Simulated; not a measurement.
Run report: C$_{2}$H$_{9}$AlOSi, molecular dynamics

C$_{2}$H$_{9}$AlOSi, computed with RKS BLYP/def2-SVP.

The geometry comes from this level: PBE0-D4/def2-TZVP.

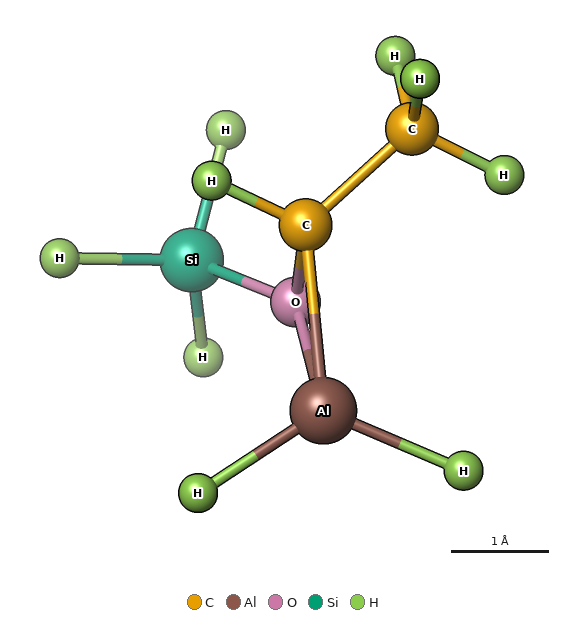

Fig. 1: The structure as given in the input (ball-and-stick view, seen at a tilt). Sticks mark near contacts.

### Input
```yaml
crystal:
  periodic: [false, false, false]
  atoms:
    - {symbol: C, position_ang: [-1.411833, 1.068657, 0.608941]}
    - {symbol: C, position_ang: [-0.160273, 0.274122, 0.819101]}
    - {symbol: Al, position_ang: [1.675171, 0.888103, 0.558512]}
    - {symbol: O, position_ang: [0.442577, -0.116931, -0.543959]}
    - {symbol: Si, position_ang: [0.122612, -1.599394, -1.232788]}
    - {symbol: H, position_ang: [-1.791471, 1.373201, 1.588570]}
    - {symbol: H, position_ang: [-2.205841, 0.502697, 0.108556]}
    - {symbol: H, position_ang: [-1.219874, 1.977173, 0.034214]}
    - {symbol: H, position_ang: [-0.335333, -0.657148, 1.364049]}
    - {symbol: H, position_ang: [1.905476, 2.342776, -0.030323]}
    - {symbol: H, position_ang: [2.863723, -0.048457, 1.039663]}
    - {symbol: H, position_ang: [0.527773, -2.677680, -0.297130]}
    - {symbol: H, position_ang: [0.906977, -1.661588, -2.486847]}
    - {symbol: H, position_ang: [-1.332584, -1.694832, -1.501460]}
basis:
  gaussian: {orbitals: def2-SVP}
hamiltonian: {xc: {name: BLYP}}
md: {timestep: 1 fs, n_steps: 20, ensemble: nve, temperature: 1500, initial_velocities: maxwell_boltzmann, seed: 630}
```

Machine: 4 threads of Arm Neoverse V1, 23 GiB of memory available, shared host.

Command:
```bash
dft run in.yaml --threads 4 --pin off --events-out ev --progress --plain --max-ram 10444MiB
```

### What the program printed
```
Functional definition: BLYP
  name "BLYP"
  cite "Becke, Phys. Rev. A 38, 3098 (1988) doi:10.1103/PhysRevA.38.3098"
  cite "Lee, Yang & Parr, Phys. Rev. B 37, 785 (1988) doi:10.1103/PhysRevB.37.785"
  parameter beta = 0.0042
  parameter a = 0.04918
  parameter b = 0.132
  parameter c = 0.2533
  parameter d = 0.349
  exchange = b88_x(beta = beta)
  correlation = lyp_c(a = a, b = b, c = c, d = d)
1370 factors; their error is unknown
mean field evaluation 1: about -18721.5981 eV, gradient 6.7e1 eV
mean field evaluation 2: about -18688.4839 eV, gradient 1.4e2 eV
mean field evaluation 4: about -18732.2191 eV, gradient 1.3e1 eV
mean field evaluation 8: about -18732.5443 eV, gradient 1.5e-1 eV
mean field evaluation 16: about -18732.4648 eV, gradient 1.0e-4 eV
mean field -18732.46476345 eV, -688.4053827362 hartree, gradient 2.7e-5 eV, S^2 0.000000; 0 other end points of the search recorded, 0 dependent functions left out
the calculation of the forces begins
reference -18732.46516496 eV, -688.4053974912 hartree; 28, 28 occupied and 95, 95 virtual orbitals, 1370 factors
md step     0: t =     0.00 fs  T =  1500.0 K  F+E_penalty+E_count = -18732.46476345 eV  E_kin = 2.326680 eV  conserved = -18730.13808347 eV  (28 SCF iters)
these checks for a lower state are left out or cut short: starts, cluster_reference, orbital_swaps, neighbouring_geometries, increment
1370 factors; their error is unknown
mean field -18732.37245625 eV, -688.4019905090 hartree, gradient 1.2e-5 eV, S^2 0.000000; 0 other end points of the search recorded, 0 dependent functions left out
[... from here on the field's lines of each further geometry are left out, up to the last ...]
md step     1: t =     1.00 fs  T =  1443.9 K  F+E_penalty+E_count = -18732.37245625 eV  E_kin = 2.239641 eV  conserved = -18730.13281499 eV  (31 SCF iters)
md step     2: t =     2.00 fs  T =  1212.2 K  F+E_penalty+E_count = -18731.99935991 eV  E_kin = 1.880240 eV  conserved = -18730.11912016 eV  (31 SCF iters)
md step     3: t =     3.00 fs  T =   930.6 K  F+E_penalty+E_count = -18731.54958243 eV  E_kin = 1.443420 eV  conserved = -18730.10616273 eV  (31 SCF iters)
md step     4: t =     4.00 fs  T =   723.4 K  F+E_penalty+E_count = -18731.22228885 eV  E_kin = 1.122148 eV  conserved = -18730.10014085 eV  (31 SCF iters)
md step     5: t =     5.00 fs  T =   650.4 K  F+E_penalty+E_count = -18731.11168816 eV  E_kin = 1.008873 eV  conserved = -18730.10281526 eV  (31 SCF iters)
md step     6: t =     6.00 fs  T =   687.5 K  F+E_penalty+E_count = -18731.17777742 eV  E_kin = 1.066344 eV  conserved = -18730.11143343 eV  (31 SCF iters)
md step     7: t =     7.00 fs  T =   754.0 K  F+E_penalty+E_count = -18731.28968579 eV  E_kin = 1.169535 eV  conserved = -18730.12015049 eV  (31 SCF iters)
md step     8: t =     8.00 fs  T =   777.0 K  F+E_penalty+E_count = -18731.32494124 eV  E_kin = 1.205169 eV  conserved = -18730.11977244 eV  (31 SCF iters)
md step     9: t =     9.00 fs  T =   767.8 K  F+E_penalty+E_count = -18731.30166185 eV  E_kin = 1.190997 eV  conserved = -18730.11066440 eV  (31 SCF iters)
md step    10: t =    10.00 fs  T =   792.7 K  F+E_penalty+E_count = -18731.34386186 eV  E_kin = 1.229499 eV  conserved = -18730.11436245 eV  (31 SCF iters)
md step    11: t =    11.00 fs  T =   827.1 K  F+E_penalty+E_count = -18731.40751848 eV  E_kin = 1.282904 eV  conserved = -18730.12461407 eV  (31 SCF iters)
md step    12: t =    12.00 fs  T =   800.3 K  F+E_penalty+E_count = -18731.36066839 eV  E_kin = 1.241388 eV  conserved = -18730.11928009 eV  (31 SCF iters)
md step    13: t =    13.00 fs  T =   744.5 K  F+E_penalty+E_count = -18731.26458831 eV  E_kin = 1.154882 eV  conserved = -18730.10970645 eV  (31 SCF iters)
md step    14: t =    14.00 fs  T =   733.5 K  F+E_penalty+E_count = -18731.24756306 eV  E_kin = 1.137764 eV  conserved = -18730.10979941 eV  (31 SCF iters)
md step    15: t =    15.00 fs  T =   774.5 K  F+E_penalty+E_count = -18731.31497297 eV  E_kin = 1.201300 eV  conserved = -18730.11367267 eV  (31 SCF iters)
md step    16: t =    16.00 fs  T =   832.9 K  F+E_penalty+E_count = -18731.40763528 eV  E_kin = 1.291962 eV  conserved = -18730.11567286 eV  (31 SCF iters)
md step    17: t =    17.00 fs  T =   878.8 K  F+E_penalty+E_count = -18731.48144461 eV  E_kin = 1.363096 eV  conserved = -18730.11834901 eV  (30 SCF iters)
md step    18: t =    18.00 fs  T =   878.2 K  F+E_penalty+E_count = -18731.48533182 eV  E_kin = 1.362248 eV  conserved = -18730.12308421 eV  (31 SCF iters)
md step    19: t =    19.00 fs  T =   792.8 K  F+E_penalty+E_count = -18731.35334057 eV  E_kin = 1.229763 eV  conserved = -18730.12357749 eV  (31 SCF iters)
the calculation of the forces begins
reference -18731.10343992 eV, -688.3553550193 hartree; 28, 28 occupied and 95, 95 virtual orbitals, 1370 factors
1370 factors; their error is unknown
mean field evaluation 192: about -18731.1856 eV, gradient 9.2e-2 eV
mean field -18731.10302924 eV, -688.3553399268 hartree, gradient 2.7e-5 eV, S^2 0.000000; 1 other end points of the search recorded, 0 dependent functions left out
the calculation of the forces begins
reference -18731.10343992 eV, -688.3553550193 hartree; 28, 28 occupied and 95, 95 virtual orbitals, 1370 factors
md step    20: t =    20.00 fs  T =   640.1 K  F+E_penalty+E_count = -18731.10302924 eV  E_kin = 0.992894 eV  conserved = -18730.11013523 eV  (31 SCF iters)
```

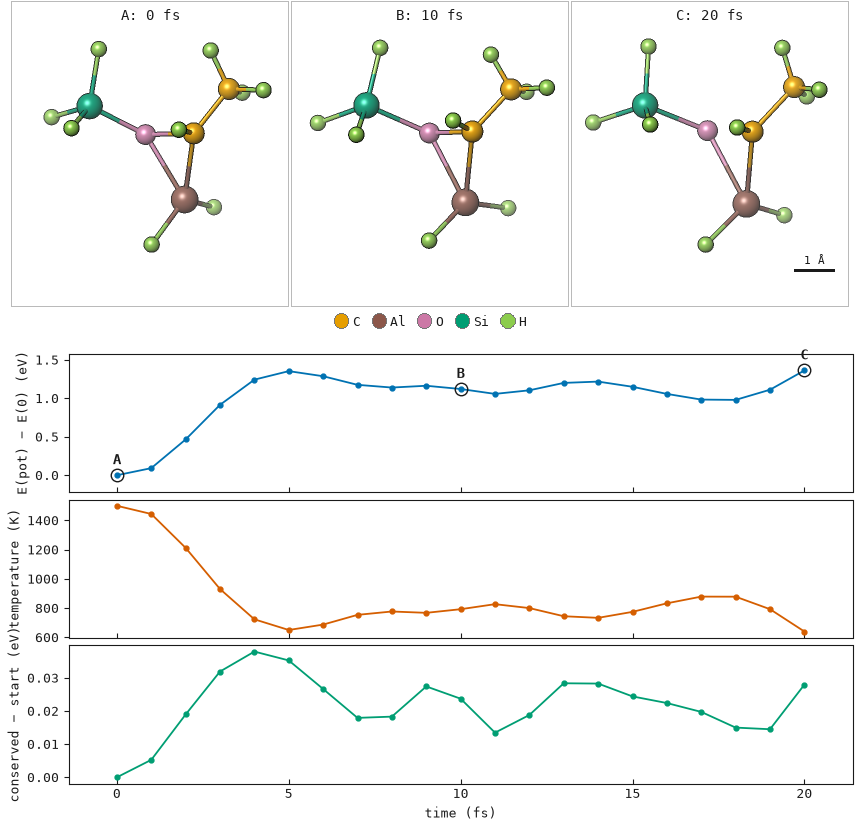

Fig. 2: Frames of the molecular dynamics (ball-and-stick, seen at a tilt) above the curves, on which the letters mark them. The trajectory kept here has 21 frames over 20 fs. The temperature starts at 1500 K, ranges from 640 to 1500 K and averages 790 K over the second half. The potential energy ends 1.362 eV above its first value. The conserved quantity stays within 0.038 eV. After an unweighted best fit of the last frame on the first, the root-mean-square displacement is 0.30 Å, and H13 has moved furthest (0.53 Å).

```
Total energy: -18731.10343992 eV, -688.3553550193 hartree
Atom 0 at    -1.501362     1.138782     0.703446 Å, force     3.668234    -1.439429     0.410597 eV/Å
Atom 1 at    -0.190233     0.217142     0.814342 Å, force    -0.097785     2.589422    -1.454752 eV/Å
Atom 2 at     1.769144     0.939774     0.614257 Å, force    -1.622590    -2.665194     0.263577 eV/Å
Atom 3 at     0.373828     0.043097    -0.713882 Å, force     0.081381    -2.541513     0.381336 eV/Å
Atom 4 at     0.126943    -1.723143    -1.265059 Å, force     0.566269     0.674695     1.718231 eV/Å
Atom 5 at    -1.805629     1.126798     1.725368 Å, force    -0.374434     1.202195     1.613094 eV/Å
Atom 6 at    -2.348174     0.746906     0.231672 Å, force    -1.604693    -1.330491    -1.626082 eV/Å
Atom 7 at    -1.181477     2.043567     0.197757 Å, force    -0.250031     0.993662     0.316299 eV/Å
Atom 8 at    -0.366900    -0.721276     1.326573 Å, force    -0.149828    -0.930051    -0.095428 eV/Å
Atom 9 at     1.951343     2.397055     0.425186 Å, force     0.305756     1.694944    -0.380011 eV/Å
Atom 10 at     2.921684    -0.162147     0.930948 Å, force    -0.175723     0.309342    -0.129817 eV/Å
Atom 11 at     0.217261    -2.565016     0.215410 Å, force     0.065772     0.848113    -2.172804 eV/Å
Atom 12 at     1.096940    -2.228376    -2.419723 Å, force    -0.592402     0.579539     1.083654 eV/Å
Atom 13 at    -1.287324    -1.813175    -1.779300 Å, force     0.180074     0.014766     0.072107 eV/Å
Dipole moment:    -0.295337    -0.313316    -0.137579 e Å
```

### Trajectory as extended XYZ (Å, eV, eV/Å), 7 of the 21 frames kept, from step=0 to step=20
```
14
Properties=species:S:1:pos:R:3:forces:R:3 step=0 time_fs=0.0 energy=-18732.46476 temperature=1500.0
C    -1.4118    1.0687    0.6089    0.0308   0.0168   0.0419
C    -0.1603    0.2741    0.8191   -0.0633   0.2385   0.3477
Al    1.6752    0.8881    0.5585    0.5784   0.3411   0.1872
O     0.4426   -0.1169   -0.5440    0.2536   0.7023  -0.1402
Si    0.1226   -1.5994   -1.2328   -0.1714  -0.9839  -0.5569
H    -1.7915    1.3732    1.5886   -0.2321   0.1706   0.4845
H    -2.2058    0.5027    0.1086   -0.4284  -0.2568  -0.2440
H    -1.2199    1.9772    0.0342    0.0419   0.4746  -0.2829
H    -0.3353   -0.6571    1.3640   -0.0813  -0.4500   0.3152
H     1.9055    2.3428   -0.0303    0.0326   0.1048  -0.0352
H     2.8637   -0.0485    1.0397    0.0945  -0.0559   0.0382
H     0.5278   -2.6777   -0.2971    0.0681  -0.2303   0.1461
H     0.9070   -1.6616   -2.4868    0.1296  -0.0303  -0.2350
H    -1.3326   -1.6948   -1.5015   -0.2528  -0.0416  -0.0664
14
Properties=species:S:1:pos:R:3:forces:R:3 step=3 time_fs=3.0 energy=-18731.54958 temperature=930.6
C    -1.3952    1.0581    0.6429   -3.3505   1.4899  -1.3186
C    -0.1760    0.2757    0.7889    0.6430  -1.6022   1.8148
Al    1.6959    0.9037    0.5609    0.0629  -2.3499   1.2313
O     0.4227   -0.0765   -0.5382    0.4668  -0.3168  -1.7752
Si    0.1138   -1.6225   -1.2434    1.8472  -1.3343   0.5078
H    -1.8330    1.5318    1.6009    0.3327  -1.4293  -0.5740
H    -2.2099    0.4049    0.0051    1.0862   1.6054   1.4841
H    -1.2851    2.0618    0.1106    0.3191  -0.9598  -0.2349
H    -0.4061   -0.7519    1.2371    0.2816   1.0165   0.2245
H     1.8423    2.2771    0.0983    0.3914   2.1040  -0.7583
H     2.8419   -0.1347    1.0686   -0.1353   0.3436  -0.1820
H     0.6670   -2.7561   -0.1560   -0.9897   1.2645  -1.2040
H     1.0337   -1.8774   -2.4979   -0.7939   0.4825   0.8060
H    -1.3361   -1.6093   -1.5512   -0.1614  -0.3142  -0.0216
14
Properties=species:S:1:pos:R:3:forces:R:3 step=7 time_fs=7.0 energy=-18731.28969 temperature=754.0
C    -1.4078    1.0607    0.6736   -1.5556   2.0618  -1.2384
C    -0.1895    0.2616    0.7687    1.0873  -0.7098   1.9597
Al    1.7237    0.9141    0.5697   -0.5620  -1.0735   0.7738
O     0.4004   -0.0256   -0.5462    0.8224  -1.1104  -2.8621
Si    0.1105   -1.6590   -1.2551    1.8668  -0.2188   1.0475
H    -1.8519    1.5594    1.5642   -0.0619  -1.3333   0.6564
H    -2.1025    0.4671    0.0457   -0.8985   0.3693   0.3218
H    -1.3240    2.0608    0.1726    0.6903  -0.4061  -0.7135
H    -0.4649   -0.7606    1.1107    0.2277   0.2154   0.9344
H     1.8056    2.4287    0.1843    0.2969   0.2804  -0.1743
H     2.7973   -0.2027    1.0819   -0.0172   0.5007  -0.2924
H     0.7209   -2.7017   -0.1204   -1.2970   1.0945  -1.0750
H     1.0979   -2.0964   -2.4138   -0.9455   0.8652   0.5440
H    -1.3534   -1.5393   -1.6182    0.3465  -0.5352   0.1181
14
Properties=species:S:1:pos:R:3:forces:R:3 step=10 time_fs=10.0 energy=-18731.34386 temperature=792.7
C    -1.4309    1.0801    0.6868    1.7841   1.3988  -0.1866
C    -0.1909    0.2443    0.7698    0.7643   0.9580   1.1322
Al    1.7425    0.9171    0.5794   -1.2853   0.5383   0.2379
O     0.3887    0.0060   -0.5694    0.8013  -1.4633  -2.4985
Si    0.1146   -1.6874   -1.2604    0.2407   2.0249   0.6977
H    -1.8676    1.4467    1.5892   -0.4525  -0.2449   1.6075
H    -2.0992    0.5552    0.1112   -2.7574  -1.5279  -1.5601
H    -1.2889    2.0138    0.1548    0.5374   0.7684  -0.6489
H    -0.4856   -0.7369    1.1007    0.0481  -0.9606   1.1115
H     1.8098    2.5981    0.2221    0.2308  -1.2990   0.1685
H     2.7619   -0.2060    1.0641    0.3540   0.2311  -0.1867
H     0.6373   -2.5549   -0.1960   -0.5928  -0.4244   0.6950
H     1.0561   -2.1794   -2.2972   -0.0256   0.5745  -0.7102
H    -1.3382   -1.5382   -1.6584    0.3529  -0.5738   0.1408
14
Properties=species:S:1:pos:R:3:forces:R:3 step=13 time_fs=13.0 energy=-18731.26459 temperature=744.5
C    -1.4461    1.1082    0.6972   -1.1025  -0.9064  -0.8880
C    -0.1873    0.2322    0.7794   -0.3097   0.2367   0.7351
Al    1.7573    0.9216    0.5900   -1.8296   1.0850  -0.0696
O     0.3812    0.0297   -0.6059    0.5903  -1.7928  -1.4821
Si    0.1194   -1.7092   -1.2638   -1.1572   4.2358  -0.3739
H    -1.9092    1.3057    1.7231    0.6390   0.1123  -0.8920
H    -2.2821    0.5505    0.0826    0.9591   0.7355   0.8120
H    -1.2126    2.0178    0.0906   -0.2741   0.0844   0.6108
H    -0.4964   -0.7750    1.1777    0.5081   0.3871   0.1433
H     1.8340    2.6636    0.2723    0.1899  -1.6466   0.1912
H     2.7565   -0.1898    1.0305    0.6473  -0.0893  -0.0473
H     0.5065   -2.4497   -0.2025    0.3328  -2.0485   2.8915
H     1.0137   -2.2152   -2.2406    0.9564   0.0450  -1.6108
H    -1.2962   -1.5854   -1.6877   -0.1498  -0.4383  -0.0203
14
Properties=species:S:1:pos:R:3:forces:R:3 step=17 time_fs=17.0 energy=-18731.48145 temperature=878.8
C    -1.4759    1.1351    0.7024   -0.4545  -2.1432  -0.3038
C    -0.1861    0.2197    0.7997   -0.6471   0.8242  -0.1081
Al    1.7680    0.9323    0.6038   -1.8008  -0.1837   0.0190
O     0.3759    0.0456   -0.6662    0.2593  -2.3441  -0.2768
Si    0.1224   -1.7209   -1.2678    0.9348   1.4520   1.9141
H    -1.8851    1.1488    1.7872    0.6354   1.0704  -1.2374
H    -2.4086    0.6264    0.1338    1.7859   0.7090   0.6663
H    -1.1537    2.0330    0.0907   -0.7961  -0.0543   1.1432
H    -0.4461   -0.7747    1.2909    0.4136   0.5983  -0.5951
H     1.8912    2.5453    0.3616    0.1597  -0.5679  -0.0477
H     2.8301   -0.1763    0.9779    0.3360   0.0590  -0.0820
H     0.3501   -2.5161    0.0701   -0.2373   0.3185  -1.1252
H     1.0581   -2.2447   -2.3409   -0.0966   0.4521   0.1957
H    -1.2666   -1.7036   -1.7323   -0.4923  -0.1903  -0.1623
14
Properties=species:S:1:pos:R:3:forces:R:3 step=20 time_fs=20.0 energy=-18731.10303 temperature=640.1
C    -1.5014    1.1388    0.7034    3.6682  -1.4394   0.4106
C    -0.1902    0.2171    0.8143   -0.0978   2.5894  -1.4548
Al    1.7691    0.9398    0.6143   -1.6226  -2.6652   0.2636
O     0.3738    0.0431   -0.7139    0.0814  -2.5415   0.3813
Si    0.1269   -1.7231   -1.2651    0.5663   0.6747   1.7182
H    -1.8056    1.1268    1.7254   -0.3744   1.2022   1.6131
H    -2.3482    0.7469    0.2317   -1.6047  -1.3305  -1.6261
H    -1.1815    2.0436    0.1978   -0.2500   0.9937   0.3163
H    -0.3669   -0.7213    1.3266   -0.1498  -0.9301  -0.0954
H     1.9513    2.3971    0.4252    0.3058   1.6949  -0.3800
H     2.9217   -0.1621    0.9309   -0.1757   0.3093  -0.1298
H     0.2173   -2.5650    0.2154    0.0658   0.8481  -2.1728
H     1.0969   -2.2284   -2.4197   -0.5924   0.5795   1.0837
H    -1.2873   -1.8132   -1.7793    0.1801   0.0148   0.0721
```

### Summary

```csv
quantity,value
outcome,finished
mean temperature over the second half,790 K
trajectory,"20 steps, 20 fs"
ensemble,nve
temperature in the input,1500 K
time step,1 fs
potential energy (last step),−18731.1034 eV
SCF solution under orbital rotations (last step),stable
largest force (length of the vector) (last step),3.962 eV/Å
dipole moment (last step),2.17 D
wall time,33 s (CPU time 2 min)
peak memory,0.17 GiB
```

So short a trajectory is not equilibrated.
